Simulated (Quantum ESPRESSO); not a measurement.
# Structure of Cs₂SnBr₆

Cs₂SnBr₆ (space group Fm3̄m, No. 225); a = 11.200 Å. Cell and atoms were relaxed with PBE in Quantum ESPRESSO.

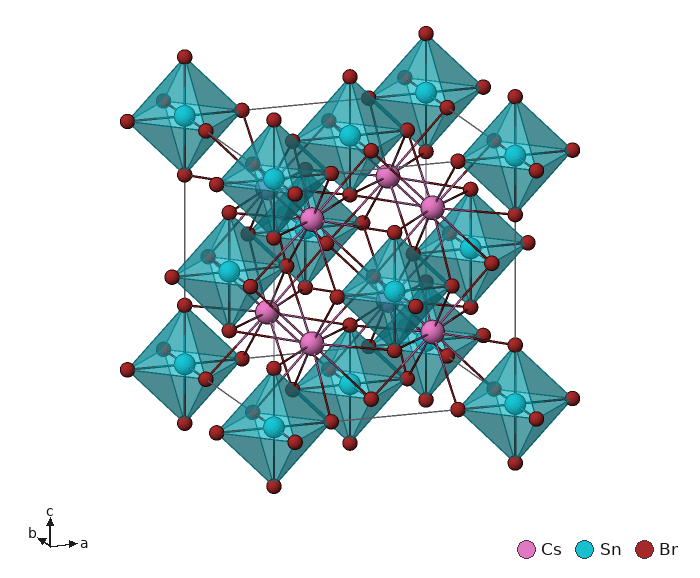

The Sn atoms sit inside the shaded polyhedra. Thin lines mark the conventional cell. Atoms beyond the cell are drawn where they complete the neighbours of those inside.

Around each Cs lie twelve Br, at the corners of a cuboctahedron, 3.96 Å away. Around each Sn lie six Br, at the corners of a regular octahedron, 2.66 Å away. The CsBr₁₂ cuboctahedra share faces and corners with one another. No two SnBr₆ octahedra have an atom in common. Each Br is bound to four Cs and one Sn. The bonds link all atoms into one three-dimensional net.

The conventional cell holds 4 formula units in 1404.8 Å³, which makes a density of 4.08 g/cm³.

The run (Quantum ESPRESSO's pw.x, cell relaxation, PBE, Cs2SnBr6, 9 atoms, k-mesh 4×4×4, cutoff 612.3 eV) took 7.9 min on 4 MPI ranks of Arm Neoverse V1, shared host.

[This study's Quantum ESPRESSO runs used version 7.5.]
